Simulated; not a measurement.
# H4OS3Zr: a spread of methods and bases

How do the results and run time of H4OS3Zr respond when the settings are drawn wide?

Program: an electronic-structure code, Gaussian basis. Level of theory: the settings change from run to run. These are calculated values, not measurements.

### 1 The geometry

The structure was relaxed beforehand with PBE0-D4 in a triple-zeta def2 set. Zr takes a core potential in def2 sets; no spin-orbit term is included.

9 atoms, charge 0, spin multiplicity 1.

Atoms are counted from 1 here; the program's logs count them from 0.

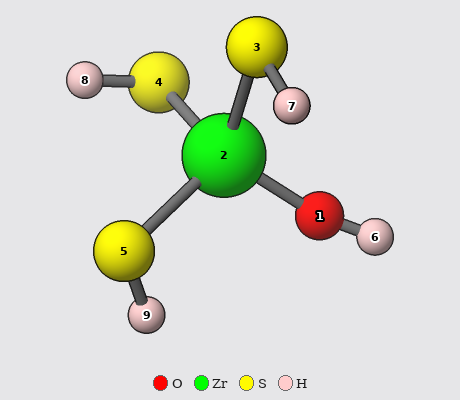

The geometry (oxygen red, zirconium green, sulfur yellow, hydrogen pink); atoms are numbered from 1 in the order of the file.

### 2 PBE0/cc-pVTZ-DK

This run has multiplicity 3, atoms shaken by 0.03 Å.

in.yaml

```yaml
crystal:
  periodic: [false, false, false]
  atoms:
    - {symbol: O, position_ang: [-1.249790, 0.453343, -1.470222]}
    - {symbol: Zr, position_ang: [-0.160028, -0.064826, 0.085784]}
    - {symbol: S, position_ang: [-0.508219, 1.335763, 2.033937]}
    - {symbol: S, position_ang: [-0.848123, -2.404233, 0.757837]}
    - {symbol: S, position_ang: [2.223177, 0.065258, -0.428084]}
    - {symbol: H, position_ang: [-1.854373, 0.854980, -1.963831]}
    - {symbol: H, position_ang: [-0.094403, 2.429995, 1.400443]}
    - {symbol: H, position_ang: [0.465594, -2.521977, 1.310265]}
    - {symbol: H, position_ang: [1.968626, -0.241428, -1.750346]}
basis:
  gaussian: {orbitals: cc-pVTZ-DK}
magnetization: {spin_polarized: true, initial_magnetization: 2}
hamiltonian: {xc: {name: PBE0}}
```

The run is started by

```console
dft run in.yaml --threads 4 --pin off --events-out ev --progress --plain --max-ram 10444MiB
```

Log:

```text
Functional definition: PBE0
  name "PBE0"
  cite "Adamo & Barone, J. Chem. Phys. 110, 6158 (1999) doi:10.1063/1.478522"
  cite "Perdew, Burke & Ernzerhof, Phys. Rev. Lett. 77, 3865 (1996) doi:10.1103/PhysRevLett.77.3865"
  parent pbe
  parameter a = 0.25
  parameter kappa = 0.804
  parameter beta = 0.06672455060314922
  exchange = (1 - a)*pbe_x(kappa = kappa, mu = beta*pi^2/3) + a*exact_x
  correlation = pbe_c(beta = beta)
1945 factors; their error is unknown
mean field evaluation 1: about -132599.2865 eV, gradient 4.5e1 eV
mean field evaluation 2: about -132522.4775 eV, gradient 1.2e2 eV
mean field evaluation 4: about -132605.8787 eV, gradient 1.2e1 eV
mean field evaluation 8: about -132606.8473 eV, gradient 1.2e0 eV
mean field evaluation 16: about -132607.1619 eV, gradient 1.8e-1 eV
mean field evaluation 32: about -132607.1632 eV, gradient 2.5e-4 eV
mean field evaluation 64: about -132606.8652 eV, gradient 2.5e0 eV
mean field -132607.16323665 eV, -4873.2233645833 hartree, gradient 1.1e-5 eV, S^2 2.008974; 8 other end points of the search recorded, 0 dependent functions left out
reference -132607.16329351 eV, -4873.2233666730 hartree; 51, 49 occupied and 214, 216 virtual orbitals, 1945 factors
Total energy: -132607.16329351 eV, -4873.2233666730 hartree
Relativity: scalar
```

It took 63 s on 4 threads of Intel Xeon Platinum 8488C, shared host; peak memory 2.4 GiB.

⟨S²⟩ 2.009.

### 3 PBE0-DH/STO-3G

in.yaml

```yaml
crystal:
  periodic: [false, false, false]
  atoms:
    - {symbol: O, position_ang: [-1.219188, 0.442500, -1.399631]}
    - {symbol: Zr, position_ang: [-0.167767, -0.074031, 0.088619]}
    - {symbol: S, position_ang: [-0.487495, 1.322689, 2.061210]}
    - {symbol: S, position_ang: [-0.780274, -2.337349, 0.746406]}
    - {symbol: S, position_ang: [2.211863, 0.075636, -0.454256]}
    - {symbol: H, position_ang: [-1.828857, 0.870856, -1.995685]}
    - {symbol: H, position_ang: [-0.124311, 2.417976, 1.362421]}
    - {symbol: H, position_ang: [0.423747, -2.485920, 1.335166]}
    - {symbol: H, position_ang: [1.972282, -0.232359, -1.744250]}
basis:
  gaussian: {orbitals: STO-3G}
hamiltonian: {xc: {name: PBE0-DH}}
```

The command is unchanged.

Log, cut to the lines that bear on the results:

```text
Functional definition: PBE0-DH
  name "PBE0-DH"
  cite "Brémond & Adamo, J. Chem. Phys. 135, 024106 (2011) doi:10.1063/1.3604569"
  cite "Perdew, Burke & Ernzerhof, Phys. Rev. Lett. 77, 3865 (1996) doi:10.1103/PhysRevLett.77.3865"
[...]
752 factors; integrals over basis functions are off by at most 4.2e-5 eV
[...]
mean field -129586.83392339 eV, -4762.2283095737 hartree, gradient 1.4e-6 eV, S^2 0.000000; 0 other end points of the search recorded, 0 dependent functions left out
30 core orbitals not correlated: weight in the atoms' cores, before any rotation towards them, 0.999 or more for the frozen orbitals, at most 0.000 for the correlated occupied ones
reference -129586.83393605 eV, -4762.2283100388 hartree; 20, 20 occupied and 13, 13 virtual orbitals, 752 factors
second order -9.04963893 eV of doubles, -0.00000000 eV of singles
Total energy: -129587.96514091 eV, -4762.2698810509 hartree
```

Wall time 1.1 s (4 threads of Intel Xeon Platinum 8488C, shared host).

### 4 r2SCAN/def2-mTZVPP

This run has atoms shaken by 0.15 Å, finite nuclei, a point charge of 0.50 e beside it, D3(BJ) with three-body dispersion, high accuracy.

in.yaml

```yaml
crystal:
  periodic: [false, false, false]
  atoms:
    - {symbol: O, position_ang: [-1.123951, 0.408873, -1.540122]}
    - {symbol: Zr, position_ang: [-0.102997, -0.244254, 0.223546]}
    - {symbol: S, position_ang: [-0.322242, 1.452752, 2.082368]}
    - {symbol: S, position_ang: [-1.026705, -2.595381, 0.749724]}
    - {symbol: S, position_ang: [2.427113, 0.057991, -0.739425]}
    - {symbol: H, position_ang: [-1.802584, 0.887254, -1.745334]}
    - {symbol: H, position_ang: [0.141387, 2.537948, 1.641094]}
    - {symbol: H, position_ang: [0.569229, -2.481535, 1.414914]}
    - {symbol: H, position_ang: [1.711150, -0.290158, -1.911216]}
basis:
  gaussian: {orbitals: def2-mTZVPP, nuclear_model: gaussian, point_charges: [{charge: 0.50, position_ang: [6.956, 0.109, -0.800]}]}
hamiltonian: {xc: {name: r2SCAN}, dispersion: d3bjatm}
accuracy: high
```

Same command.

Log:

```text
Functional definition: r2SCAN
  name "r2SCAN"
  cite "Furness, Kaplan, Ning, Perdew & Sun, J. Phys. Chem. Lett. 11, 8208 (2020) doi:10.1021/acs.jpclett.0c02405"
  cite "Furness, Kaplan, Ning, Perdew & Sun, J. Phys. Chem. Lett. 11, 9248 (2020) doi:10.1021/acs.jpclett.0c03077"
  parent r2scan
  parameter k0 = 0.174
  parameter k1 = 0.065
  parameter a1 = 4.9479
  exchange = r2scan_x(k0 = k0, k1 = k1, a1 = a1)
  correlation = r2scan_c
3182 factors; integrals over basis functions are off by at most 2.6e-8 eV
mean field evaluation 1: about -35891.2918 eV, gradient 7.1e1 eV
mean field evaluation 2: about -35616.2623 eV, gradient 3.1e2 eV
mean field evaluation 4: about -35896.8682 eV, gradient 3.8e1 eV
mean field evaluation 8: about -35901.2281 eV, gradient 7.1e-1 eV
mean field evaluation 16: about -35901.2168 eV, gradient 1.7e-3 eV
mean field -35901.21682600 eV, -1319.3453836368 hartree, gradient 4.9e-8 eV, S^2 0.000000; 0 other end points of the search recorded, 0 dependent functions left out
reference -35901.21682796 eV, -1319.3453837088 hartree; 36, 36 occupied and 122, 122 virtual orbitals, 3182 factors
Total energy: -35901.30007145 eV, -1319.3484428507 hartree
```

Run time: 10 s. Hardware: 4 threads of Intel Xeon Platinum 8488C, shared host; peak memory 0.78 GiB.

### 5 rPW86-PBE/x2c-TZVPPall

Set apart from the defaults: a point charge of 2.00 e beside it, rVV10 dispersion, high accuracy, the search for lower states set to off.

in.yaml

```yaml
crystal:
  periodic: [false, false, false]
  atoms:
    - {symbol: O, position_ang: [-1.219188, 0.442500, -1.399631]}
    - {symbol: Zr, position_ang: [-0.167767, -0.074031, 0.088619]}
    - {symbol: S, position_ang: [-0.487495, 1.322689, 2.061210]}
    - {symbol: S, position_ang: [-0.780274, -2.337349, 0.746406]}
    - {symbol: S, position_ang: [2.211863, 0.075636, -0.454256]}
    - {symbol: H, position_ang: [-1.828857, 0.870856, -1.995685]}
    - {symbol: H, position_ang: [-0.124311, 2.417976, 1.362421]}
    - {symbol: H, position_ang: [0.423747, -2.485920, 1.335166]}
    - {symbol: H, position_ang: [1.972282, -0.232359, -1.744250]}
basis:
  gaussian: {orbitals: x2c-TZVPPall, point_charges: [{charge: 2.00, position_ang: [6.603, 0.007, -0.707]}]}
hamiltonian: {xc: {name: rPW86-PBE}, dispersion: rvv10}
accuracy: high
scf: {lower_state_search: off}
output: {forces: true}
```

Same command.

Log, cut to the lines that bear on the results:

```text
Functional definition: rPW86-PBE+rVV10
  name "rPW86-PBE+rVV10"
  cite "Murray, Lee & Langreth, J. Chem. Theory Comput. 5, 2754 (2009) doi:10.1021/ct900365q"
  cite "Perdew, Burke & Ernzerhof, Phys. Rev. Lett. 77, 3865 (1996) doi:10.1103/PhysRevLett.77.3865"
  cite "Vydrov & Van Voorhis, J. Chem. Phys. 133, 244103 (2010) doi:10.1063/1.3521275"
  cite "Sabatini, Gorni & de Gironcoli, Phys. Rev. B 87, 041108(R) (2013) doi:10.1103/PhysRevB.87.041108"
  parent "pbe"
[...]
4850 factors; integrals over basis functions are off by at most 2.3e-8 eV
[...]
mean field -132690.36023827 eV, -4876.2807979999 hartree, gradient 4.1e-8 eV, S^2 0.000000; 0 other end points of the search recorded, 0 dependent functions left out
[...]
reference -132690.36025812 eV, -4876.2807987295 hartree; 50, 50 occupied and 242, 242 virtual orbitals, 4850 factors
[...]
Atom 0 at    -1.219188     0.442500    -1.399631 Å, force     0.283347    -0.150805     0.031867 eV/Å
Atom 1 at    -0.167767    -0.074031     0.088619 Å, force    -0.912991    -0.152371     0.528115 eV/Å
Atom 2 at    -0.487495     1.322689     2.061210 Å, force     0.066443    -0.198668     0.216893 eV/Å
Atom 3 at    -0.780274    -2.337349     0.746406 Å, force    -0.232379    -0.063041    -0.146833 eV/Å
Atom 4 at     2.211863     0.075636    -0.454256 Å, force     1.668891     0.116104    -0.135232 eV/Å
Atom 5 at    -1.828857     0.870856    -1.995685 Å, force    -0.451188     0.269297    -0.359723 eV/Å
Atom 6 at    -0.124311     2.417976     1.362421 Å, force    -0.018371     0.229786    -0.140706 eV/Å
Atom 7 at     0.423747    -2.485920     1.335166 Å, force     0.189338     0.004263     0.167392 eV/Å
Atom 8 at     1.972282    -0.232359    -1.744250 Å, force    -0.040463    -0.068033    -0.228260 eV/Å
Dipole moment:    -1.179341     0.190056    -0.265767 e Å
Checks for a lower state left out: stability, starts, cluster_reference, orbital_swaps, neighbouring_geometries, increment
```

It took 36 s on 4 threads of Intel Xeon Platinum 8488C, shared host; peak memory 1.8 GiB.

Largest force 1.678 eV/Å, dipole 5.88 D.

### 6 B97/STO-3G

Set apart from the defaults: atoms shaken by 0.08 Å.

in.yaml

```yaml
crystal:
  periodic: [false, false, false]
  atoms:
    - {symbol: O, position_ang: [-1.206071, 0.334381, -1.337254]}
    - {symbol: Zr, position_ang: [-0.113642, 0.065412, -0.008954]}
    - {symbol: S, position_ang: [-0.641673, 1.271851, 2.004229]}
    - {symbol: S, position_ang: [-0.799611, -2.276179, 0.686825]}
    - {symbol: S, position_ang: [2.178730, 0.268911, -0.681206]}
    - {symbol: H, position_ang: [-1.791355, 0.867605, -1.910099]}
    - {symbol: H, position_ang: [-0.308956, 2.480355, 1.393997]}
    - {symbol: H, position_ang: [0.429139, -2.390291, 1.538179]}
    - {symbol: H, position_ang: [1.900057, -0.214892, -1.775712]}
basis:
  gaussian: {orbitals: STO-3G}
hamiltonian: {xc: {name: B97}}
```

Same command.

Log, cut to the lines that bear on the results:

```text
Functional definition: B97
  name "B97"
  cite "Becke, J. Chem. Phys. 107, 8554 (1997) doi:10.1063/1.475007"
[...]
      + integral(e_c_pw_opposite_spin*poly(b97_u_opposite, cos0, cos1, cos2))
751 factors; integrals over basis functions are off by at most 5.7e-5 eV
[...]
mean field -129601.77965114 eV, -4762.7775549380 hartree, gradient 9.8e-6 eV, S^2 0.000000; 0 other end points of the search recorded, 0 dependent functions left out
reference -129601.77966788 eV, -4762.7775555532 hartree; 50, 50 occupied and 13, 13 virtual orbitals, 751 factors
Total energy: -129601.77966788 eV, -4762.7775555532 hartree
```

It took 1.7 s on 4 threads of Intel Xeon Platinum 8488C, shared host.

### 7 SVWN5/def2-SVP

This run has atoms shaken by 0.03 Å.

in.yaml

```yaml
crystal:
  periodic: [false, false, false]
  atoms:
    - {symbol: O, position_ang: [-1.259420, 0.423746, -1.416450]}
    - {symbol: Zr, position_ang: [-0.130677, -0.030127, 0.102144]}
    - {symbol: S, position_ang: [-0.522633, 1.324722, 2.037553]}
    - {symbol: S, position_ang: [-0.744645, -2.335455, 0.740036]}
    - {symbol: S, position_ang: [2.194103, 0.063416, -0.439014]}
    - {symbol: H, position_ang: [-1.855800, 0.840850, -2.024124]}
    - {symbol: H, position_ang: [-0.104573, 2.414896, 1.376528]}
    - {symbol: H, position_ang: [0.416193, -2.437539, 1.372963]}
    - {symbol: H, position_ang: [1.982373, -0.185266, -1.710485]}
basis:
  gaussian: {orbitals: def2-SVP}
hamiltonian: {xc: {name: SVWN5}}
output: {forces: true}
```

Launched as before.

Log, cut to the lines that bear on the results:

```text
Functional definition: SVWN5
  name "SVWN5"
  cite "Dirac, Proc. Camb. Phil. Soc. 26, 376 (1930) doi:10.1017/S0305004100016108"
  cite "Slater, Phys. Rev. 81, 385 (1951) doi:10.1103/PhysRev.81.385"
  cite "Vosko, Wilk & Nusair, Can. J. Phys. 58, 1200 (1980) doi:10.1139/p80-159"
[...]
1268 factors; their error is unknown
[...]
mean field -35763.28960452 eV, -1314.2766517377 hartree, gradient 2.3e-5 eV, S^2 0.000000; 0 other end points of the search recorded, 0 dependent functions left out
[...]
reference -35763.28968855 eV, -1314.2766548258 hartree; 36, 36 occupied and 83, 83 virtual orbitals, 1268 factors
Total energy: -35763.28968855 eV, -1314.2766548258 hartree
Atom 0 at    -1.259420     0.423746    -1.416450 Å, force     1.694715    -0.796381     1.833861 eV/Å
Atom 1 at    -0.130677    -0.030127     0.102144 Å, force    -1.653041    -0.571121    -1.201561 eV/Å
Atom 2 at    -0.522633     1.324722     2.037553 Å, force    -0.211062    -0.427769     0.675103 eV/Å
Atom 3 at    -0.744645    -2.335455     0.740036 Å, force    -0.835650     0.699224    -0.645497 eV/Å
Atom 4 at     2.194103     0.063416    -0.439014 Å, force     0.812710     0.397051     1.434577 eV/Å
Atom 5 at    -1.855800     0.840850    -2.024124 Å, force    -0.785507     0.530367    -0.764222 eV/Å
Atom 6 at    -0.104573     2.414896     1.376528 Å, force     0.234100     0.603739    -0.387549 eV/Å
Atom 7 at     0.416193    -2.437539     1.372963 Å, force     1.033540    -0.120669     0.546876 eV/Å
Atom 8 at     1.982373    -0.185266    -1.710485 Å, force    -0.289806    -0.314441    -1.491589 eV/Å
Dipole moment:    -0.085208     0.344439    -0.524615 e Å
```

Wall time 0.8 s (4 threads of Intel Xeon Platinum 8488C, shared host).

Largest force 2.621 eV/Å, dipole 3.04 D.

### 8 r2SCAN50/def2-mTZVPP

Set apart from the defaults: charge +1, multiplicity 2, D3(BJ) dispersion, the search for lower states set to off.

in.yaml

```yaml
crystal:
  periodic: [false, false, false]
  atoms:
    - {symbol: O, position_ang: [-1.219188, 0.442500, -1.399631]}
    - {symbol: Zr, position_ang: [-0.167767, -0.074031, 0.088619]}
    - {symbol: S, position_ang: [-0.487495, 1.322689, 2.061210]}
    - {symbol: S, position_ang: [-0.780274, -2.337349, 0.746406]}
    - {symbol: S, position_ang: [2.211863, 0.075636, -0.454256]}
    - {symbol: H, position_ang: [-1.828857, 0.870856, -1.995685]}
    - {symbol: H, position_ang: [-0.124311, 2.417976, 1.362421]}
    - {symbol: H, position_ang: [0.423747, -2.485920, 1.335166]}
    - {symbol: H, position_ang: [1.972282, -0.232359, -1.744250]}
basis:
  gaussian: {orbitals: def2-mTZVPP}
total_charge: 1
magnetization: {spin_polarized: true, initial_magnetization: 1}
hamiltonian: {xc: {name: r2SCAN50}, dispersion: d3bj}
scf: {lower_state_search: off}
```

Same command.

Log, cut to the lines that bear on the results:

```text
Warning: the engine holds no damping parameters fitted to this dispersion correction and functional, so the run takes those fitted to r2scan50 beside the three-body term, which d3bj leaves out (hamiltonian.dispersion, under Limitations)
Functional definition: r2SCAN50
  name "r2SCAN50"
  cite "Bursch, Neugebauer, Ehlert & Grimme, J. Chem. Phys. 156, 134105 (2022) doi:10.1063/5.0086040"
  cite "Furness, Kaplan, Ning, Perdew & Sun, J. Phys. Chem. Lett. 11, 8208 (2020) doi:10.1021/acs.jpclett.0c02405"
  cite "Furness, Kaplan, Ning, Perdew & Sun, J. Phys. Chem. Lett. 11, 9248 (2020) doi:10.1021/acs.jpclett.0c03077"
  parent r2scan
[...]
1525 factors; integrals over basis functions are off by at most 1.1e-3 eV
[...]
mean field -35890.47879381 eV, -1318.9507682323 hartree, gradient 8.2e-6 eV, S^2 0.801933; 0 other end points of the search recorded, 0 dependent functions left out
reference -35890.47880436 eV, -1318.9507686198 hartree; 36, 35 occupied and 122, 123 virtual orbitals, 1525 factors
Total energy: -35890.60621742 eV, -1318.9554509634 hartree
Checks for a lower state left out: stability, starts, cluster_reference, orbital_swaps, neighbouring_geometries, increment
```

Wall time 9.5 s (4 threads of Intel Xeon Platinum 8488C, shared host).

⟨S²⟩ 0.802.

### 9 The runs in one table

| level | charge | multiplicity | geometry | functions | energy (eV) | time |
| --- | --- | --- | --- | --- | --- | --- |
| PBE0/cc-pVTZ-DK | 0 | 3 | shaken | 265 | -132607.163 | 63 s |
| PBE0-DH/STO-3G | 0 | 1 | relaxed | 63 | -129587.965 | 1.1 s |
| r2SCAN/def2-mTZVPP | 0 | 1 | shaken, point charge | 158 | -35901.300 | 10 s |
| rPW86-PBE/x2c-TZVPPall | 0 | 1 | relaxed, point charge | 292 | -132690.360 | 36 s |
| B97/STO-3G | 0 | 1 | shaken | 63 | -129601.780 | 1.7 s |
| SVWN5/def2-SVP | 0 | 1 | shaken | 119 | -35763.290 | 0.8 s |
| r2SCAN50/def2-mTZVPP | 1 | 2 | relaxed | 158 | -35890.606 | 9.5 s |

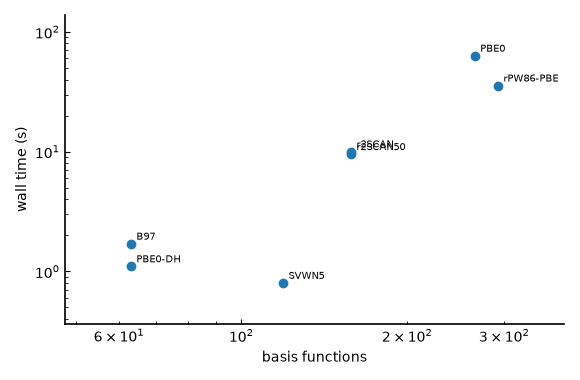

Wall time against the number of basis functions (shared host).

### 10 What came out

| quantity | value |
| --- | --- |
| runs | 7 |
| quickest | SVWN5/def2-SVP, 0.8 s |
| slowest | PBE0/cc-pVTZ-DK, 63 s |

**Reading.** The runs differ in state or geometry as well as level, so their energies can't be set against each other. PBE0/cc-pVTZ-DK took 79 times as long as SVWN5/def2-SVP. The jobs differ in tasks and options as well as level.
